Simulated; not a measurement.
## Al3GaN4 (Pm): Ni_Al, q = 0

Wanted: the geometry of Ni_Al at charge 0 in Al3GaN4 (Pm), and the states that it brings. We take a cell of 96 host atoms with 1 Al taken out and 1 Ni put in.

Program: an electronic-structure code. Level of theory: plane-wave PAW DFT, PBEsol; relaxation and single points of a defect supercell. Results are calculated unless marked as measured.

## 1. The starting structure

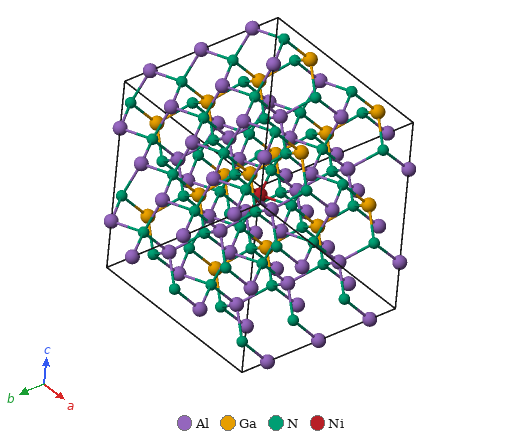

The starting structure, seen from a free direction (aluminium purple, gallium orange, nitrogen teal, nickel red). Some periodic images of atoms are drawn too.

The cell holds 96 atoms: 35 Al, 12 Ga, 48 N and 1 Ni. Its edges and angles: a = 10.087 Å, b = 9.390 Å, c = 10.836 Å, α = 90.0°, β = 90.0°, γ = 90.0°. It derives from Al3GaN4 (space group Pm). Nearest the centre at fractional (0.500, 0.500, 0.417): Ni66 at 0.00 Å, N85 at 1.90 Å, N69 at 1.90 Å, N23 at 1.90 Å, N78 at 1.90 Å, Al73 at 3.10 Å, Ga68 at 3.10 Å, Ga84 at 3.10 Å.

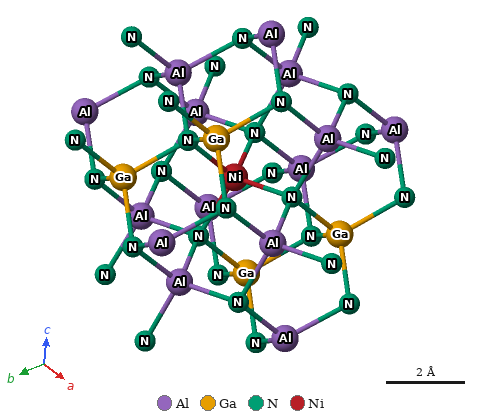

The atoms within 5 Å of the centre.

Known beforehand: the electronic dielectric constant, (4.99, 4.79, 4.80), and the static one, (9.98, 8.63, 8.67), from a response run on this crystal (DFPT, PBEsol) at that run's own cell.

The cell's shortest repeat is 9.4 Å.

The total moment is held at 1 μB.

## 2. Geometry, PBEsol

Random displacements of about 0.05 Å break the site symmetry at the start, so that the relaxation can reach a distorted minimum if there is one. Forces are taken at one point at (¼, ¼, ¼). The electron count is odd, so at least one spin is unpaired; this run locks the moment at 1 μB.

q0_M1.relax/input.yaml reads:

```yaml
crystal:
  lattice:
    - [10.08692036, 0.0, 0.00025278]
    - [0.0, 9.39015678, 0.0]
    - [-0.00644816, 0.0, 10.83601904]
  atoms:
    - { symbol: Al, position: [0.25011429, 0.16666667, 0.08366547] }
    - { symbol: Al, position: [0.00045975, 0.16666667, 0.41740262] }
    - { symbol: Al, position: [0.00054363, 0.0, 0.16584607] }
    - { symbol: Ga, position: [0.24970976, 0.0, 0.33310101] }
    - { symbol: "N", position: [0.05558729, 0.0, 0.33316331] }
    - { symbol: "N", position: [0.06122767, 0.16666667, 0.08357752] }
    - { symbol: "N", position: [0.31256195, 0.16666667, 0.42009678] }
    - { symbol: "N", position: [0.31159516, 0.0, 0.16314772] }
    - { symbol: Al, position: [0.25011429, 0.16666667, 0.58366547] }
    - { symbol: Al, position: [0.00045975, 0.16666667, 0.91740262] }
    - { symbol: Al, position: [0.00054363, 0.0, 0.66584607] }
    - { symbol: Ga, position: [0.24970976, 0.0, 0.83310101] }
    - { symbol: "N", position: [0.05558729, 0.0, 0.83316331] }
    - { symbol: "N", position: [0.06122767, 0.16666667, 0.58357752] }
    - { symbol: "N", position: [0.31256195, 0.16666667, 0.92009678] }
    - { symbol: "N", position: [0.31159516, 0.0, 0.66314772] }
    - { symbol: Al, position: [0.25011429, 0.5, 0.08366547] }
    - { symbol: Al, position: [0.00045975, 0.5, 0.41740262] }
    - { symbol: Al, position: [0.00054363, 0.33333333, 0.16584607] }
    - { symbol: Ga, position: [0.24970976, 0.33333333, 0.33310101] }
    - { symbol: "N", position: [0.05558729, 0.33333333, 0.33316331] }
    - { symbol: "N", position: [0.06122767, 0.5, 0.08357752] }
    - { symbol: "N", position: [0.31256195, 0.5, 0.42009678] }
    - { symbol: "N", position: [0.31159516, 0.33333333, 0.16314772] }
    - { symbol: Al, position: [0.25011429, 0.5, 0.58366547] }
    - { symbol: Al, position: [0.00045975, 0.5, 0.91740262] }
    - { symbol: Al, position: [0.00054363, 0.33333333, 0.66584607] }
    - { symbol: Ga, position: [0.24970976, 0.33333333, 0.83310101] }
    - { symbol: "N", position: [0.05558729, 0.33333333, 0.83316331] }
    - { symbol: "N", position: [0.06122767, 0.5, 0.58357752] }
    - { symbol: "N", position: [0.31256195, 0.5, 0.92009678] }
    - { symbol: "N", position: [0.31159516, 0.33333333, 0.66314772] }
    - { symbol: Al, position: [0.25011429, 0.83333333, 0.08366547] }
    - { symbol: Al, position: [0.00045975, 0.83333333, 0.41740262] }
    - { symbol: Al, position: [0.00054363, 0.66666667, 0.16584607] }
    - { symbol: Ga, position: [0.24970976, 0.66666667, 0.33310101] }
    - { symbol: "N", position: [0.05558729, 0.66666667, 0.33316331] }
    - { symbol: "N", position: [0.06122767, 0.83333333, 0.08357752] }
    - { symbol: "N", position: [0.31256195, 0.83333333, 0.42009678] }
    - { symbol: "N", position: [0.31159516, 0.66666667, 0.16314772] }
    - { symbol: Al, position: [0.25011429, 0.83333333, 0.58366547] }
    - { symbol: Al, position: [0.00045975, 0.83333333, 0.91740262] }
    - { symbol: Al, position: [0.00054363, 0.66666667, 0.66584607] }
    - { symbol: Ga, position: [0.24970976, 0.66666667, 0.83310101] }
    - { symbol: "N", position: [0.05558729, 0.66666667, 0.83316331] }
    - { symbol: "N", position: [0.06122767, 0.83333333, 0.58357752] }
    - { symbol: "N", position: [0.31256195, 0.83333333, 0.92009678] }
    - { symbol: "N", position: [0.31159516, 0.66666667, 0.66314772] }
    - { symbol: Al, position: [0.75011429, 0.16666667, 0.08366547] }
    - { symbol: Al, position: [0.50045975, 0.16666667, 0.41740262] }
    - { symbol: Al, position: [0.50054363, 0.0, 0.16584607] }
    - { symbol: Ga, position: [0.74970976, 0.0, 0.33310101] }
    - { symbol: "N", position: [0.55558729, 0.0, 0.33316331] }
    - { symbol: "N", position: [0.56122767, 0.16666667, 0.08357752] }
    - { symbol: "N", position: [0.81256195, 0.16666667, 0.42009678] }
    - { symbol: "N", position: [0.81159516, 0.0, 0.16314772] }
    - { symbol: Al, position: [0.75011429, 0.16666667, 0.58366547] }
    - { symbol: Al, position: [0.50045975, 0.16666667, 0.91740262] }
    - { symbol: Al, position: [0.50054363, 0.0, 0.66584607] }
    - { symbol: Ga, position: [0.74970976, 0.0, 0.83310101] }
    - { symbol: "N", position: [0.55558729, 0.0, 0.83316331] }
    - { symbol: "N", position: [0.56122767, 0.16666667, 0.58357752] }
    - { symbol: "N", position: [0.81256195, 0.16666667, 0.92009678] }
    - { symbol: "N", position: [0.81159516, 0.0, 0.66314772] }
    - { symbol: Al, position: [0.75011429, 0.5, 0.08366547] }
    - { symbol: Ni, position: [0.50045975, 0.5, 0.41740262], spin: 1.0 }
    - { symbol: Al, position: [0.50054363, 0.33333333, 0.16584607] }
    - { symbol: Ga, position: [0.74970976, 0.33333333, 0.33310101] }
    - { symbol: "N", position: [0.55558729, 0.33333333, 0.33316331] }
    - { symbol: "N", position: [0.56122767, 0.5, 0.08357752] }
    - { symbol: "N", position: [0.81256195, 0.5, 0.42009678] }
    - { symbol: "N", position: [0.81159516, 0.33333333, 0.16314772] }
    - { symbol: Al, position: [0.75011429, 0.5, 0.58366547] }
    - { symbol: Al, position: [0.50045975, 0.5, 0.91740262] }
    - { symbol: Al, position: [0.50054363, 0.33333333, 0.66584607] }
    - { symbol: Ga, position: [0.74970976, 0.33333333, 0.83310101] }
    - { symbol: "N", position: [0.55558729, 0.33333333, 0.83316331] }
    - { symbol: "N", position: [0.56122767, 0.5, 0.58357752] }
    - { symbol: "N", position: [0.81256195, 0.5, 0.92009678] }
    - { symbol: "N", position: [0.81159516, 0.33333333, 0.66314772] }
    - { symbol: Al, position: [0.75011429, 0.83333333, 0.08366547] }
    - { symbol: Al, position: [0.50045975, 0.83333333, 0.41740262] }
    - { symbol: Al, position: [0.50054363, 0.66666667, 0.16584607] }
    - { symbol: Ga, position: [0.74970976, 0.66666667, 0.33310101] }
    - { symbol: "N", position: [0.55558729, 0.66666667, 0.33316331] }
    - { symbol: "N", position: [0.56122767, 0.83333333, 0.08357752] }
    - { symbol: "N", position: [0.81256195, 0.83333333, 0.42009678] }
    - { symbol: "N", position: [0.81159516, 0.66666667, 0.16314772] }
    - { symbol: Al, position: [0.75011429, 0.83333333, 0.58366547] }
    - { symbol: Al, position: [0.50045975, 0.83333333, 0.91740262] }
    - { symbol: Al, position: [0.50054363, 0.66666667, 0.66584607] }
    - { symbol: Ga, position: [0.74970976, 0.66666667, 0.83310101] }
    - { symbol: "N", position: [0.55558729, 0.66666667, 0.83316331] }
    - { symbol: "N", position: [0.56122767, 0.83333333, 0.58357752] }
    - { symbol: "N", position: [0.81256195, 0.83333333, 0.92009678] }
    - { symbol: "N", position: [0.81159516, 0.66666667, 0.66314772] }
  host:
    repeats: [2, 3, 2]
    atoms:
      - { symbol: Al, position: [0.50022857, 0.5, 0.16733093] }
      - { symbol: Al, position: [0.00091951, 0.5, 0.83480524] }
      # ... 6 more atoms of the perfect host
basis:
  ecutwfc: 420
  xc_grid: 2
hamiltonian:
  xc: pbesol
kpoints:
  mp_grid: { grid: [1, 1, 1], shift: [0.25, 0.25, 0.25] }
magnetization:
  spin_polarized: true
  initial_magnetization: 1
  spin_locking: { lock_magnetization: hard }
scf:
  occupations: { method: fixed }
  max_iter: 80
output:
  forces: true
  charged_corrections:
    epsilon: [4.99, 4.79, 4.8]
    static_epsilon: [9.98, 8.63, 8.67]
    defect_position: [0.50046, 0.5, 0.417403]
relax:
  f_tol: 0.02
  max_steps: 80
  random_displacement: { amplitude: 0.05, seed: 3161 }
checkpoint:
  write: "../q0_M1.relax.run"
  compress: false
  write_wavefunctions: true
  write_every: 100000
```

Run with:

```sh
$ dft run input.yaml --threads 4 --pin off --max-ram 14131MiB --backend cpu --events-out ev --progress --plain --runs-dir out
```

Numbers of over 12 decimals in the logs are rounded to 6 here.

The log of the run:

```text
[... repeated set-up lines and file paths are left out, and long positions are rounded to six places ...]
Engine: dft, x86_64-unknown-linux-gnu
Pseudopotentials: kind: paw
Pseudopotential: Al, paw, valence charge 3, recommended cutoff 420 eV (normal), Al.paw
Pseudopotential: Ga, paw, valence charge 13, recommended cutoff 420 eV (normal), Ga.paw
Pseudopotential: N, paw, valence charge 5, recommended cutoff 420 eV (normal), N.paw
Pseudopotential: Ni, paw, valence charge 18, recommended cutoff 420 eV (normal), Ni.paw
Functional definition: PBEsol
  exchange = pbesol_x
  correlation = pbesol_c
Crystal: 96 atoms, lattice volume = 1026.364 Å³
Basis set: ecut = 420 eV, 20007 PW (Γ), exchange–correlation on 144×128×150 points (8 copies of the dense FFT grid, shifted against one another)
Bands: 356, of which v1, the nominal top of the filled ones, is band 260 counted from 1 (259 counted from 0)
Symmetry: 1 space group operations
k-points: 1
Non-local potential: Al, projectors of the file, l = 0: 2, l = 1: 2, l = 2: 1
Non-local potential: Ga, projectors of the file, l = 0: 2, l = 1: 2, l = 2: 3, l = 3: 1
Non-local potential: N, projectors of the file, l = 0: 2, l = 1: 2, l = 2: 1
Non-local potential: Ni, projectors of the file, l = 0: 3, l = 1: 2, l = 2: 3, l = 3: 1
PAW form: soft (Blöchl's): semilocal exchange-correlation on the pseudo side does not see the compensation charge
PAW frozen core: Al, regenerated for the run's functional, and the local potential with it (the file was generated under x = pbe(κ = 0.804, μ = 0.219515), c = pbe(β = 0.066725))
PAW frozen core: Ga, regenerated for the run's functional, and the local potential with it (the file was generated under x = pbe(κ = 0.804, μ = 0.219515), c = pbe(β = 0.066725))
PAW frozen core: N, regenerated for the run's functional, and the local potential with it (the file was generated under x = pbe(κ = 0.804, μ = 0.219515), c = pbe(β = 0.066725))
PAW frozen core: Ni, regenerated for the run's functional, and the local potential with it (the file was generated under x = pbe(κ = 0.804, μ = 0.219515), c = pbe(β = 0.066725))
PAW one-centre angular grid: Al, 110 points (default); XC on 64 Gauss nodes
PAW one-centre angular grid: Ga, 590 points (default); XC on 64 Gauss nodes
PAW one-centre angular grid: N, 110 points (default); XC on 64 Gauss nodes
PAW one-centre angular grid: Ni, 590 points (default); XC on 64 Gauss nodes
Initial density: superposition of atomic densities (chi_scale 0.1, normalization cell, long waves kept (reshape's long-wave potential 0.24 eV rms))
Starting moments: Σ|m| = 1 μB on 1 of 96 sites
Initial wavefunctions: pseudopotential atomic-orbital guess
Functional: x = pbesol(κ = 0.804, μ = 0.123457), c = pbesol(β = 0.046)
SCF iter   1: F=—  HF=-87415.517859 eV  |F-HF|=—  |Δ(HF+E_count)|=         —  Δρ=7.10e-2 (↑6.35e-2 ↓7.10e-2)  dr2=1.97e2  dr2_m=9.10e-1  M=1.000 μB ∫|m|=1.109 μB  β_m=0.30  ethr=3.10e-3  ⟨swp⟩=4.0  Hψ=2095  notcnv=0  defer=188
preconditioner: auto → Resta (q_TF=auto, 2.435 Å⁻¹)  ε∞=3.8  [insulator: Δε(μ)=0.035 eV  Ē_g=15.603 eV  n_scr=260 (ndim 8)  ℏωp=26.2 eV  f_vac=0.000  ε∞_Penn≈3.8]
spin=Collinear: Resta preconditioning applied to the charge; magnetization (m = ρ↑ − ρ↓) channel mixes plain (no charge-response kernel on spin).
SCF iter   2: F=—  HF=-87376.348653 eV  |F-HF|=—  |Δ(HF+E_count)|=    3.92e1  Δρ=4.19e-2 (↑4.03e-2 ↓4.19e-2)  dr2=6.07e1  dr2_m=3.15e-1  M=1.000 μB ∫|m|=1.090 μB  β_m=0.37  ethr=3.10e-3  ⟨swp⟩=4.0  Hψ=1270  notcnv=0  defer=188
SCF iter   3: F=—  HF=-87366.602691 eV  |F-HF|=—  |Δ(HF+E_count)|=    9.75e0  Δρ=3.91e-2 (↑2.78e-2 ↓3.91e-2)  dr2=3.76e1  dr2_m=5.06e-1  M=1.000 μB ∫|m|=1.057 μB  β_m=0.36  ethr=3.10e-3  ⟨swp⟩=5.0  Hψ=1264  notcnv=0  defer=189
SCF iter   4: F=—  HF=-87361.119005 eV  |F-HF|=—  |Δ(HF+E_count)|=    5.48e0  Δρ=1.80e-2 (↑1.67e-2 ↓1.80e-2)  dr2=4.96e0  dr2_m=6.72e-2  M=1.000 μB ∫|m|=1.095 μB  β_m=0.57  ethr=3.10e-3  ⟨swp⟩=4.0  Hψ=1257  notcnv=0  defer=188
SCF iter   5: F=—  HF=-87361.034072 eV  |F-HF|=—  |Δ(HF+E_count)|=   8.49e-2  Δρ=1.67e-2 (↑1.37e-2 ↓1.67e-2)  dr2=3.73e0  dr2_m=6.01e-2  M=1.000 μB ∫|m|=1.092 μB  β_m=0.50  ethr=9.55e-4  ⟨swp⟩=2.0  Hψ=1251  notcnv=0  defer=189
SCF iter   6: F=—  HF=-87360.364811 eV  |F-HF|=—  |Δ(HF+E_count)|=   6.69e-1  Δρ=1.21e-2 (↑1.10e-2 ↓1.21e-2)  dr2=1.16e0  dr2_m=2.11e-2  M=1.000 μB ∫|m|=1.119 μB  β_m=0.47  ethr=7.19e-4  ⟨swp⟩=3.0  Hψ=725  notcnv=0  defer=189
SCF iter   7: F=—  HF=-87360.165987 eV  |F-HF|=—  |Δ(HF+E_count)|=   1.99e-1  Δρ=7.85e-3 (↑7.85e-3 ↓7.27e-3)  dr2=5.47e-1  dr2_m=6.43e-2  M=1.000 μB ∫|m|=1.256 μB  β_m=0.57  ethr=2.24e-4  ⟨swp⟩=3.0  Hψ=639  notcnv=0  defer=189
SCF iter   8: F=—  HF=-87360.199553 eV  |F-HF|=—  |Δ(HF+E_count)|=   3.36e-2  Δρ=5.71e-3 (↑5.53e-3 ↓5.71e-3)  dr2=3.45e-1  dr2_m=1.10e-1  M=1.000 μB ∫|m|=1.431 μB  β_m=0.79  ethr=1.05e-4  ⟨swp⟩=2.5  Hψ=795  notcnv=0  defer=188
SCF iter   9: F=—  HF=-87360.297322 eV  |F-HF|=—  |Δ(HF+E_count)|=   9.78e-2  Δρ=5.14e-3 (↑5.14e-3 ↓4.50e-3)  dr2=2.34e-1  dr2_m=8.69e-2  M=1.000 μB ∫|m|=1.620 μB  β_m=0.69  ethr=6.64e-5  ⟨swp⟩=3.0  Hψ=1054  notcnv=0  defer=189
[...]
at 4 of the mixer's solves, the last at iteration 20, it left a direction of its history that read negative out of its fit and stepped the other way along it
SCF 1 converged in 32 iterations: F = -87360.394446 eV  dr2 = 4.87e-8
  greatest PAW one-centre occupation: 1.001 electrons in one spin orbital (limit 2), on the Ni atom at site 65 (counted from 0), in its partial waves of l = 1
relax step   1: F+E_penalty+E_count = -87360.39444639 eV  Δ(F+E_penalty+E_count) = +0.000e0 eV  max|allowed force component| = 2.035e0 eV/Å  Δτ_max = 0.0000 Å  (32 SCF iters, dr2 threshold 1.00e-5 eV, accepted)
[...]
relax step   2: F+E_penalty+E_count = -87362.17733944 eV  Δ(F+E_penalty+E_count) = -1.783e0 eV  max|allowed force component| = 1.173e0 eV/Å  Δτ_max = 0.0481 Å  (10 SCF iters, dr2 threshold 1.00e-4 eV, accepted)
relax step   3: F+E_penalty+E_count = -87363.01469773 eV  Δ(F+E_penalty+E_count) = -8.374e-1 eV  max|allowed force component| = 1.442e-1 eV/Å  Δτ_max = 0.0479 Å  (10 SCF iters, dr2 threshold 8.60e-5 eV, accepted)
relax step   4: F+E_penalty+E_count = -87363.02190666 eV  Δ(F+E_penalty+E_count) = -7.209e-3 eV  max|allowed force component| = 6.694e-2 eV/Å  Δτ_max = 0.0120 Å  (10 SCF iters, dr2 threshold 1.30e-6 eV, accepted)
relax step   5: F+E_penalty+E_count = -87363.02258461 eV  Δ(F+E_penalty+E_count) = -6.780e-4 eV  max|allowed force component| = 2.380e-2 eV/Å  Δτ_max = 0.0050 Å  (10 SCF iters, accepted)
relax step   6: F+E_penalty+E_count = -87363.02241574 eV  Δ(F+E_penalty+E_count) = +1.689e-4 eV  max|allowed force component| = 2.238e-2 eV/Å  Δτ_max = 0.0058 Å  (10 SCF iters, rejected (line search))
[...]
relax step   7: F+E_penalty+E_count = -87363.02269522 eV  Δ(F+E_penalty+E_count) = -1.106e-4 eV  max|allowed force component| = 2.679e-3 eV/Å  Δτ_max = 0.0028 Å  (10 SCF iters, accepted)
NSCF: frozen V_eff on 1 k-points
the band table was solved once a step of the walk had ended and its energy, with any forces and stress, was formed, with the checks that follow a solve (3296 applications of the Hamiltonian). They found nothing against the state; [...]
SCF converged after 10 iterations
Stability checked in part: among states of this total moment the steps that led to this state did not find it unstable. No probe was made; neither looks for a lower state of another moment (fixed_total_moment; see scf.lower_state_search)
Magnetization: 1.0000 μB (260.0000 up, 259.0000 down)
Absolute magnetization: 2.0868 μB (∫|ρ↑−ρ↓|, with the PAW one-centre terms)
Spin contamination: 0.9625 ħ² per cell (⟨S²⟩ above its minimum at these occupations)
Per-site moments (μB) at R_I (Å): [(-9.249997786253842e-6, 0.775501), (8.505421679122283e-5, 0.781668), (-3.69947587415498e-6, 0.781991), [... 93 left out ...]
Free energy (F): -87363.022695 eV
Harris-Foulkes:  -87363.022695 eV  (|F-HF|=1.98e-8)
Internal energy: -87363.022695 eV  (E = F + TS)
E sigma→0 (E₀):  -87363.022695 eV
Fermi energy:    8.549489 (↑ 8.427832, ↓ 8.549489) eV
--- Per-component energies (eV) ---
  E_band       = -169.295160
  E_kinetic    = 8921.497825
  E_local      = -43951.635655  (includes V_loc(G=0)·N_el)
  E_nonlocal   = 8336.366632
  E_hartree    = 19335.435437
  E_xc         = -5197.904664
  E_vxc        = -5549.728164  (∫ρ·V_xc dr)
  E_paw        = -46846.786968  (= ΣΔE_a)
  E_vpaw       = -6596.666371  (= ΣTr[D̂ρ^β])
  E_aug_tail   = 0.004019  (compensation charges beyond the density's cutoff)
  E_ewald      = -27972.570953
  E_core_change = 12.571632  (= ΣΔE_core)
  E_smearing   = -0.000000  (= −TS)
  E_closure    = 0.000000  (closes the sum)
  Σ components = -87363.022695   (vs F -87363.022695, Δ=0.00e0)
--- Forces (eV/Å), atoms counted from 1 ---
  atom   1  Al    -0.00002108    -0.00006019     0.00068814
  atom   2  Al     0.00061007     0.00010534     0.00020478
  [... 17 atoms left out ...]
  atom  20  Ga    -0.00097593     0.00027059     0.00035586
  [... 2 atoms left out ...]
  atom  23  N     -0.00049801     0.00098177    -0.00000917
  [... 1 atom left out ...]
  atom  25  Al     0.00005993    -0.00061846     0.00052216
  [... 40 atoms left out ...]
  atom  66  Ni     0.00224397    -0.00000145     0.00246368
  [... 1 atom left out ...]
  atom  68  Ga    -0.00002378    -0.00063199    -0.00082143
  atom  69  N      0.00121443    -0.00092335    -0.00081351
  [... 3 atoms left out ...]
  atom  73  Al    -0.00254758     0.00071960    -0.00060381
  [... 4 atoms left out ...]
  atom  78  N     -0.00023324    -0.00025406     0.00011308
  [... 5 atoms left out ...]
  atom  84  Ga    -0.00001781     0.00003135    -0.00023950
  atom  85  N     -0.00026003     0.00118606    -0.00031143
  [... 11 atoms left out ...]
  max |Σ_I F_I| component: 9.95e-5 eV/Å
--- Band table (eV) ---
  k-point 0 ↑: bands = ["-95.1044", "-55.8033", "-55.7790", "-55.2872", [... 348 left out ...] "17.5011", "17.5506", "17.5597", "17.6054"]
  k-point 0 ↓: bands = ["-94.3652", "-55.2567", "-54.8114", "-54.6381", [... 348 left out ...] "17.5101", "17.5569", "17.5651", "17.6143"]
--- Relaxed structure (7 steps of the walk, 6 accepted, 0 SCFs on fresh bases) ---
  F+E_penalty+E_count = -87363.02269522 eV   max|allowed force component| = 2.679e-3 eV/Å
  atoms:
    - { symbol: Al, position: [0.249663, 0.165999, 0.083201] }
    - { symbol: Al, position: [0.000207, 0.166381, 0.417247] }
    [... 17 atoms left out ...]
    - { symbol: Ga, position: [0.249831, 0.331547, 0.331992] }
    [... 2 atoms left out ...]
    - { symbol: N, position: [0.310064, 0.498461, 0.419023] }
    [... 1 atom left out ...]
    - { symbol: Al, position: [0.251426, 0.499593, 0.584224] }
    [... 40 atoms left out ...]
    - { symbol: Ni, position: [0.500696, 0.499504, 0.417707] }
    [... 1 atom left out ...]
    - { symbol: Ga, position: [0.749521, 0.333965, 0.333316] }
    - { symbol: N, position: [0.555683, 0.328960, 0.330788] }
    [... 3 atoms left out ...]
    - { symbol: Al, position: [0.750643, 0.500330, 0.583228] }
    [... 4 atoms left out ...]
    - { symbol: N, position: [0.562616, 0.500611, 0.587926] }
    [... 5 atoms left out ...]
    - { symbol: Ga, position: [0.750051, 0.666378, 0.333409] }
    - { symbol: N, position: [0.557096, 0.670358, 0.331659] }
    [... 11 atoms left out ...]
```

The job ended after 3.2 min (4 threads of Intel Xeon 6975P-C (Granite Rapids), shared host; peak memory 4 GiB; 12 min of CPU time).

(Continued in part 2 of 2.)

[Logs are printed without paths, hosts, clocks, repeated set-up lines and the standing remarks that a program may print on its own settings, such as how far it seeks lower states.]

[Hosts, paths, dates, database ids (printed as entryN), source tags and the programs' standing remarks are cut or masked in the printed files.]

[A defect's name tells the site on which it was built; relaxed atoms can leave that site.]

[For some hosts the program warned that the k-mesh of the response run may be too coarse for force constants and the static dielectric constant; such warnings are not shown here.]
